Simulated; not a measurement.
# AlRu: elastic constants

This session takes AlRu and sets out to tighten the relaxation for response calculations and compute the elastic constants.

Program: an electronic-structure code. Level of theory: DFT PBE, scalar-relativistic, plane waves, PAW. These are calculated values, not measurements.

1 further run of the same task is left out (set aside as unsound or not needed).

### 1 The starting structure

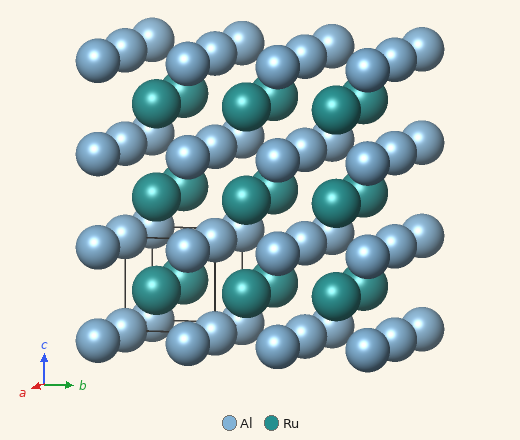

Start, viewed slightly off an axis; aluminium light blue, ruthenium teal. 2×3×3 cells are drawn. Atoms on the faces are drawn again on the opposite ones.

Coordinates:

```
Al Ru
1.0
     3.00408    0.00000    0.00000
     0.00000    3.00408    0.00000
     0.00000    0.00000    3.00408
Al Ru
1 1
Direct
  0.00000 0.00000 0.00000
  0.50000 0.50000 0.50000
```

This cell was relaxed beforehand with the same method: volume 13.56 Å³/atom, gap on the mesh none (metal).

### 2 Tight relaxation for the response runs, with the smearing for a metal

Response runs need a geometry at rest under their own mesh and occupations; hence this stricter relaxation.

Input file input.yaml:

```yaml
crystal:
  lattice:
    - [3.0040846983, 0.0, 0.0]
    - [0.0, 3.0040846983, 0.0]
    - [0.0, 0.0, 3.0040846983]
  atoms:
    - { symbol: Al, position: [0.0, 0.0, 0.0] }
    - { symbol: Ru, position: [0.5, 0.5, 0.5] }
basis:
  ecutwfc: 420
kpoints:
  mp_grid: { grid: [14, 14, 14] }
hamiltonian:
  xc: pbe
scf:
  occupations: { method: fermi_dirac, width: 0.15 }
output:
  forces: true
  stress: true
  eigenvalues: true
relax:
  adjacent_minimum: "off"
  f_tol: 0.001
  max_steps: 60
  cell: { stress_tol: 0.01 }
```

Command:

```console
$ dft run input.yaml --threads 1 --pin off --max-ram 2560MiB --backend cpu --events-out ev --progress --plain --runs-dir out
```

Output:

```text
Warning: RAYON_NUM_THREADS=1 ignored (pool sized by the plan → 1); use --threads N
Engine: dft, aarch64-unknown-linux-gnu
Pseudopotentials: kind: paw
Pseudopotential: Al, paw, valence charge 3, recommended cutoff 420 eV (normal), Al.paw
Pseudopotential: Ru, paw, valence charge 16, recommended cutoff 420 eV (normal), Ru.paw
Functional definition: PBE
  parameter kappa = 0.804
  parameter beta = 0.06672455060314922
  exchange = pbe_x(kappa = kappa, mu = beta*pi^2/3)
  correlation = pbe_c(beta = beta)
Crystal: 2 atoms, lattice volume = 27.110 Å³
Basis set: ecut = 420 eV, 515 PW (Γ), exchange–correlation on 48×48×48 points (8 copies of the dense FFT grid, shifted against one another)
Bands: 14, of which v1, the nominal top of the filled ones, is band 10 counted from 1 (9 counted from 0)
Symmetry: 48 space group operations
Space group: Pm-3m (ITA 221), of the structure as read, at distance tolerance 3.0e-5 Å
k-points: 120 of 2744
Non-local potential: Al, projectors of the file, l = 0: 2, l = 1: 2, l = 2: 1
Non-local potential: Ru, projectors of the file, l = 0: 3, l = 1: 2, l = 2: 2, l = 3: 1
PAW form: soft (Blöchl's): semilocal exchange-correlation on the pseudo side does not see the compensation charge
PAW one-centre angular grid: Al, 110 points (default); XC on 64 Gauss nodes
PAW one-centre angular grid: Ru, 590 points (default); XC on 64 Gauss nodes
Initial density: superposition of atomic densities (neutral atoms: chi_scale 0, normalization atom), corrected by the library's trained network
Initial wavefunctions: pseudopotential atomic-orbital guess
Functional: x = pbe(κ = 0.804, μ = 0.2195149727645171), c = pbe(β = 0.06672455060314922)
SCF iter   1: F=—  HF=-6417.525531 eV  |F-HF|=—  |Δ(HF+E_count)|=         —  Δρ=3.45e-3  dr2=3.22e-3  ethr=1.77e-3  ⟨swp⟩=5.0  Hψ=8124  notcnv=0
preconditioner: auto → none  [metal: Δε(μ)=0.020 eV  Ē_g=8.791 eV  σ=0.150 eV  W_gap=0.03  n_scr=6 (ndim 8)  ℏωp=23.7 eV  f_vac=0.000  D(μ)=1.60/eV (n_scr^D=18)  sad-step TF]
SCF iter   2: F=—  HF=-6417.525271 eV  |F-HF|=—  |Δ(HF+E_count)|=   2.60e-4  Δρ=2.10e-3  dr2=1.40e-3  ethr=1.70e-5  ⟨swp⟩=2.4  Hψ=3054  notcnv=0
SCF iter   3: F=—  HF=-6417.525013 eV  |F-HF|=—  |Δ(HF+E_count)|=   2.57e-4  Δρ=2.69e-4  dr2=1.17e-5  ethr=7.38e-6  ⟨swp⟩=2.1  Hψ=2101  notcnv=0
SCF iter   4: F=—  HF=-6417.524990 eV  |F-HF|=—  |Δ(HF+E_count)|=   2.34e-5  Δρ=8.34e-5  dr2=7.73e-7  ethr=6.14e-8  ⟨swp⟩=2.1  Hψ=2367  notcnv=0
iter 5 did not close the SCF: its close was put off for the readings that it lacked (scf_convergence_deferred on its scf_iter line)
SCF iter   5: F=-6417.524990 eV  HF=-6417.524990 eV  |F-HF|=1.37e-9  |Δ(HF+E_count)|=   8.87e-8  Δρ=1.24e-5  dr2=8.73e-9  ethr=4.07e-9  ⟨swp⟩=2.2  Hψ=2767  notcnv=0
SCF iter   6: F=-6417.524990 eV  HF=-6417.524990 eV  |F-HF|=4.37e-11  |Δ(HF+E_count)|=  2.82e-11  Δρ=2.56e-6  dr2=3.32e-10  ethr=4.60e-11  ⟨swp⟩=2.1  Hψ=5321  notcnv=0
SCF 1 converged in 6 iterations: F = -6417.524990 eV  dr2 = 3.32e-10
relax step   1: F+E_penalty+E_count = -6417.52498996 eV  Δ(F+E_penalty+E_count) = +0.000e0 eV  max|allowed force component| = 2.444e-29 eV/Å  Δτ_max = 0.0000 Å  P = +0.419 GPa  Ω = 27.110 Å³  (6 SCF iters, dr2 threshold 1.00e-7 eV, accepted)
Crystal: 2 atoms, lattice volume = 27.181 Å³
Initial density: handed on by an earlier stage of this run
Initial wavefunctions: those handed on with the density
iter 1 solved again at ethr=1.94e-7 eV; its pass at ethr=3.10e-3 eV (dr2=3.69e-5 eV) is discarded
SCF iter   1: F=—  HF=-6417.525059 eV  |F-HF|=—  |Δ(HF+E_count)|=         —  Δρ=3.10e-4  dr2=3.69e-5  ethr=1.94e-7  ⟨swp⟩=2.1  Hψ=9232  notcnv=0
preconditioner: auto → none  [metal: Δε(μ)=0.020 eV  Ē_g=8.781 eV  σ=0.150 eV  W_gap=0.03  n_scr=6 (ndim 8)  ℏωp=23.6 eV  f_vac=0.000  D(μ)=1.61/eV (n_scr^D=18)]
SCF iter   2: F=—  HF=-6417.525030 eV  |F-HF|=—  |Δ(HF+E_count)|=   2.89e-5  Δρ=1.05e-4  dr2=3.60e-6  ethr=1.94e-7  ⟨swp⟩=1.6  Hψ=1926  notcnv=0
iter 3 did not close the SCF: its close was put off for the readings that it lacked (scf_convergence_deferred on its scf_iter line)
SCF iter   3: F=-6417.525029 eV  HF=-6417.525029 eV  |F-HF|=7.97e-8  |Δ(HF+E_count)|=   9.96e-7  Δρ=1.94e-5  dr2=1.10e-7  ethr=1.89e-8  ⟨swp⟩=1.8  Hψ=2035  notcnv=0
iter 4 did not close the SCF: its close was put off for the readings that it lacked (scf_convergence_deferred on its scf_iter line)
SCF iter   4: F=-6417.525029 eV  HF=-6417.525029 eV  |F-HF|=4.50e-10  |Δ(HF+E_count)|=   2.00e-8  Δρ=2.38e-6  dr2=3.37e-10  ethr=5.78e-10  ⟨swp⟩=2.2  Hψ=2256  notcnv=0
iter 5 did not close the SCF: its close was put off for the readings that it lacked (scf_convergence_deferred on its scf_iter line)
SCF iter   5: F=-6417.525029 eV  HF=-6417.525029 eV  |F-HF|=1.82e-11  |Δ(HF+E_count)|=  5.24e-10  Δρ=3.71e-7  dr2=2.14e-11  ethr=1.78e-12  ⟨swp⟩=2.0  Hψ=2729  notcnv=0
SCF iter   6: F=-6417.525029 eV  HF=-6417.525029 eV  |F-HF|=0.00e0  |Δ(HF+E_count)|=  5.46e-12  Δρ=7.29e-8  dr2=1.74e-13  ethr=1.00e-12  ⟨swp⟩=1.0  Hψ=3843  notcnv=0
SCF 2 converged in 6 iterations: F = -6417.525029 eV  dr2 = 1.74e-13
relax step   2: F+E_penalty+E_count = -6417.52502883 eV  Δ(F+E_penalty+E_count) = -3.887e-5 eV  max|allowed force component| = 4.207e-30 eV/Å  Δτ_max = 0.0000 Å  P = -0.110 GPa  Ω = 27.181 Å³  energy of the carried Pulay correction = -2.946e-5 eV  (6 SCF iters, dr2 threshold 2.00e-7 eV, accepted)
Crystal: 2 atoms, lattice volume = 27.167 Å³
iter 1 solved again at ethr=8.86e-9 eV; its pass at ethr=3.10e-3 eV (dr2=1.68e-6 eV) is discarded
SCF iter   1: F=—  HF=-6417.525061 eV  |F-HF|=—  |Δ(HF+E_count)|=         —  Δρ=6.56e-5  dr2=1.66e-6  ethr=8.86e-9  ⟨swp⟩=2.1  Hψ=9177  notcnv=0
preconditioner: auto → none  [metal: Δε(μ)=0.018 eV  Ē_g=8.784 eV  σ=0.150 eV  W_gap=0.03  n_scr=6 (ndim 8)  ℏωp=23.6 eV  f_vac=0.000  D(μ)=1.61/eV (n_scr^D=18)]
SCF iter   2: F=—  HF=-6417.525040 eV  |F-HF|=—  |Δ(HF+E_count)|=   2.14e-5  Δρ=2.13e-5  dr2=1.43e-7  ethr=8.75e-9  ⟨swp⟩=2.0  Hψ=2201  notcnv=0
iter 3 did not close the SCF: its close was put off for the readings that it lacked (scf_convergence_deferred on its scf_iter line)
SCF iter   3: F=-6417.525040 eV  HF=-6417.525040 eV  |F-HF|=4.81e-9  |Δ(HF+E_count)|=   4.07e-8  Δρ=4.55e-6  dr2=6.35e-9  ethr=7.51e-10  ⟨swp⟩=1.4  Hψ=1830  notcnv=0
iter 4 did not close the SCF: its close was put off for the readings that it lacked (scf_convergence_deferred on its scf_iter line)
SCF iter   4: F=-6417.525040 eV  HF=-6417.525040 eV  |F-HF|=1.64e-11  |Δ(HF+E_count)|=   1.19e-9  Δρ=5.09e-7  dr2=1.76e-11  ethr=3.34e-11  ⟨swp⟩=2.2  Hψ=2158  notcnv=0
iter 5 did not close the SCF: its close was put off for the readings that it lacked (scf_convergence_deferred on its scf_iter line)
SCF iter   5: F=-6417.525040 eV  HF=-6417.525040 eV  |F-HF|=9.09e-13  |Δ(HF+E_count)|=  2.09e-11  Δρ=1.12e-7  dr2=2.87e-12  ethr=1.00e-12  ⟨swp⟩=1.9  Hψ=1811  notcnv=0
SCF iter   6: F=-6417.525040 eV  HF=-6417.525040 eV  |F-HF|=0.00e0  |Δ(HF+E_count)|=  9.09e-13  Δρ=2.54e-8  dr2=9.88e-14  ethr=1.00e-12  ⟨swp⟩=1.1  Hψ=3854  notcnv=0
SCF 3 converged in 6 iterations: F = -6417.525040 eV  dr2 = 9.88e-14
relax step   3: F+E_penalty+E_count = -6417.52504006 eV  Δ(F+E_penalty+E_count) = -1.123e-5 eV  max|allowed force component| = 5.801e-30 eV/Å  Δτ_max = 0.0000 Å  P = -0.000 GPa  Ω = 27.167 Å³  energy of the carried Pulay correction = -2.333e-5 eV  (6 SCF iters, dr2 threshold 3.03e-8 eV, accepted)
Initial wavefunctions: pseudopotential atomic-orbital guess (no wavefunctions were taken with the density)
iter 1 solved again at ethr=8.88e-9 eV; its pass at ethr=3.10e-3 eV (dr2=1.69e-6 eV) is discarded
SCF iter   1: F=—  HF=-6417.525080 eV  |F-HF|=—  |Δ(HF+E_count)|=         —  Δρ=3.81e-6  dr2=1.19e-9  ethr=8.88e-9  ⟨swp⟩=3.0  Hψ=13300  notcnv=0
preconditioner: auto → none  [metal: Δε(μ)=0.019 eV  Ē_g=8.784 eV  σ=0.150 eV  W_gap=0.03  n_scr=6 (ndim 8)  ℏωp=23.6 eV  f_vac=0.000  D(μ)=1.61/eV (n_scr^D=18)]
SCF iter   2: F=—  HF=-6417.525059 eV  |F-HF|=—  |Δ(HF+E_count)|=   2.10e-5  Δρ=1.89e-6  dr2=2.77e-10  ethr=6.29e-12  ⟨swp⟩=2.0  Hψ=2857  notcnv=0
SCF iter   3: F=—  HF=-6417.525059 eV  |F-HF|=—  |Δ(HF+E_count)|=  1.02e-10  Δρ=8.76e-7  dr2=4.85e-11  ethr=1.46e-12  ⟨swp⟩=1.0  Hψ=1680  notcnv=0
iter 4 did not close the SCF: its close was put off for the readings that it lacked (scf_convergence_deferred on its scf_iter line)
SCF iter   4: F=-6417.525059 eV  HF=-6417.525059 eV  |F-HF|=0.00e0  |Δ(HF+E_count)|=  4.18e-11  Δρ=4.05e-8  dr2=1.49e-13  ethr=2.55e-13 (applied; sched 1.00e-12)  ⟨swp⟩=2.8  Hψ=2856  notcnv=0
iter 5 did not close the SCF: its close was put off for the readings that it lacked (scf_convergence_deferred on its scf_iter line)
SCF iter   5: F=-6417.525059 eV  HF=-6417.525059 eV  |F-HF|=3.64e-12  |Δ(HF+E_count)|=  1.82e-12  Δρ=1.04e-8  dr2=1.70e-14  ethr=4.21e-15 (applied; sched 1.00e-12)  ⟨swp⟩=1.0  Hψ=1700  notcnv=0
iter 6 did not close the SCF: its close was put off for the readings that it lacked (scf_convergence_deferred on its scf_iter line)
SCF iter   6: F=-6417.525059 eV  HF=-6417.525059 eV  |F-HF|=0.00e0  |Δ(HF+E_count)|=  1.82e-12  Δρ=1.00e-9  dr2=3.07e-16  ethr=4.21e-15 (applied; sched 1.00e-12)  ⟨swp⟩=1.0  Hψ=1680  notcnv=0
iter 7 did not close the SCF: its close was put off for the readings that it lacked (scf_convergence_deferred on its scf_iter line)
SCF iter   7: F=-6417.525059 eV  HF=-6417.525059 eV  |F-HF|=1.82e-12  |Δ(HF+E_count)|=  3.64e-12  Δρ=3.68e-10  dr2=3.70e-17  ethr=4.21e-15 (applied; sched 1.00e-12)  ⟨swp⟩=1.0  Hψ=1680  notcnv=0
SCF iter   8: F=-6417.525059 eV  HF=-6417.525059 eV  |F-HF|=1.82e-12  |Δ(HF+E_count)|=    0.00e0  Δρ=7.75e-11  dr2=1.27e-18  ethr=1.00e-12  ⟨swp⟩=1.6  Hψ=3976  notcnv=0
SCF 4 converged in 8 iterations: F = -6417.525059 eV  dr2 = 1.27e-18
relax step   4: F+E_penalty+E_count = -6417.52505939 eV  Δ(F+E_penalty+E_count) = -1.933e-5 eV  max|allowed force component| = 1.660e-30 eV/Å  Δτ_max = 0.0000 Å  P = -0.000 GPa  Ω = 27.167 Å³  stress off target by 1.08e-5 GPa  SCF on the basis re-selected at this cell (its energy is not comparable with the rows above)  (8 SCF iters)
basis re-selected at this cell: Δ(F+E_penalty+E_count) = -1.933e-5 eV, ΔP = +0.000 GPa vs the last step (what re-selecting the basis moved, of the pressure what is left beyond the Pulay correction that the steps carried, after the strain that the cell walked since its last selection, with what the two solves' SCF thresholds leave and, on support functions, any second-order correction that the steps lacked; it is no measure of the basis error at this ecutwfc). This SCF's stress stands 1.08e-5 GPa from its target on what of the cell is left free (relax.cell.stress_tol is 1.00e-2 GPa) and its largest allowed force component is 1.66e-30 eV/Å (relax.f_tol is 1.00e-3 eV/Å): within both
SCF converged after 8 iterations
Free energy (F): -6417.525059 eV
Harris-Foulkes:  -6417.525059 eV  (|F-HF|=1.82e-12)
Internal energy: -6417.408009 eV  (E = F + TS)
E sigma→0 (E₀):  -6417.466534 eV
Entropy (-TS):   -0.117050 eV (-58.525 meV/atom)
Fermi energy:    15.870453 eV
--- Per-component energies (eV) ---
  E_band       = -124.556275
  E_kinetic    = 542.560038
  E_local      = -1812.027393  (includes V_loc(G=0)·N_el)
  E_nonlocal   = 354.583514
  E_hartree    = 643.747425
  E_xc         = -231.938068
  E_vxc        = -270.343719  (∫ρ·V_xc dr)
  E_paw        = -3929.172174  (= ΣΔE_a)
  E_vpaw       = -226.823396  (= ΣTr[D̂ρ^β])
  E_aug_tail   = -0.000169  (compensation charges beyond the density's cutoff)
  E_ewald      = -1985.161182
  E_smearing   = -0.117050  (= −TS)
  E_closure    = 0.000000  (closes the sum)
  Σ components = -6417.525059   (vs F -6417.525059, Δ=0.00e0)
--- Forces (eV/Å), atoms counted from 1 ---
  atom   1  Al     0.00000000    -0.00000000    -0.00000000
  atom   2  Ru    -0.00000000    -0.00000000    -0.00000000
  max |Σ_I F_I| component: 3.19e-30 eV/Å
--- Stress (GPa, compression-positive) ---
       -0.000011       0.000000      -0.000000
        0.000000      -0.000011      -0.000000
       -0.000000      -0.000000      -0.000011
  P = ⅓ Tr σ = -0.0000 GPa (-0.000 kbar)
--- Band table (eV; the first three rows and the last of 120) ---
  k-point 0: bands = ["-55.9532", "-25.9060", "-25.9060", "-25.9060", "6.2580", "12.3471", "12.3471", "16.0089", "16.0089", "16.0089", "21.8451", "21.8451", "21.8451", "26.6792"]
  k-point 1: bands = ["-55.9525", "-25.9159", "-25.9052", "-25.9052", "6.3546", "12.3800", "12.3810", "15.8883", "15.8883", "16.0207", "21.3627", "22.0398", "22.0398", "26.4656"]
  k-point 2: bands = ["-55.9505", "-25.9437", "-25.9029", "-25.9029", "6.6401", "12.4508", "12.4782", "15.5806", "15.5806", "16.0540", "20.3417", "22.5694", "22.5694", "25.9061"]
  k-point 119: bands = ["-55.9102", "-26.0579", "-26.0579", "-26.0579", "11.2869", "11.2869", "11.2869", "17.4268", "17.4268", "18.3269", "19.9299", "19.9299", "19.9299", "24.2338"]
--- Relaxed structure (3 steps of the walk, 3 accepted, 1 SCFs on fresh bases) ---
  F+E_penalty+E_count = -6417.52505939 eV   max|allowed force component| = 1.660e-30 eV/Å   (the final SCF, on the basis selected at the relaxed cell)
  cell:  # Å, volume = 27.1667 Å³
    - [3.0061613443298527, 1.925929944387236e-34, 0.0]
    - [1.925929944387236e-34, 3.0061613443298527, -1.2037062152420224e-35]
    - [-1.6049416203226965e-35, -1.2037062152420224e-35, 3.0061613443298527]
  atoms:
    - { symbol: Al, position: [-1.0434631233867469e-37, -1.2521557480525562e-37, -4.1738524935591356e-38] }
    - { symbol: Ru, position: [0.5, 0.5, 0.5] }
```

Run time: 12 s. Hardware: 1 thread of Arm Neoverse V1, shared host; peak memory 0.34 GiB.

The steps of the relaxation:

| step | energy from step 1 (eV/cell) | largest force component (eV/Å) | pressure (GPa) | volume (Å³) |
| --- | --- | --- | --- | --- |
| 1 | 0.0000 | 0.0000 | 0.42 | 27.11 |
| 2 | 0.0000 | 0.0000 | -0.11 | 27.18 |
| 3 | -0.0001 | 0.0000 | 0.00 | 27.17 |
| 4 | -0.0001 | 0.0000 | 0.00 | 27.17 |

Step 1 is the start. Step 4 repeats the geometry before it on a plane-wave basis chosen anew for that cell, so its energy need not be comparable with the rows above.

|  | before | after | change |
| --- | --- | --- | --- |
| a (Å) | 3.004 | 3.006 | +0.1 % |
| b (Å) | 3.004 | 3.006 | +0.1 % |
| c (Å) | 3.004 | 3.006 | +0.1 % |
| volume (Å³/atom) | 13.56 | 13.58 | +0.2 % |
| shortest distance (Å) | 2.602 | 2.603 | +0.1 % |
| space group (0.01 Å) | Pm-3m | Pm-3m | same |

Forces and stress were held to the start's 48 operations: a distortion of lower symmetry was not tested.

[end of part 1 of 2]
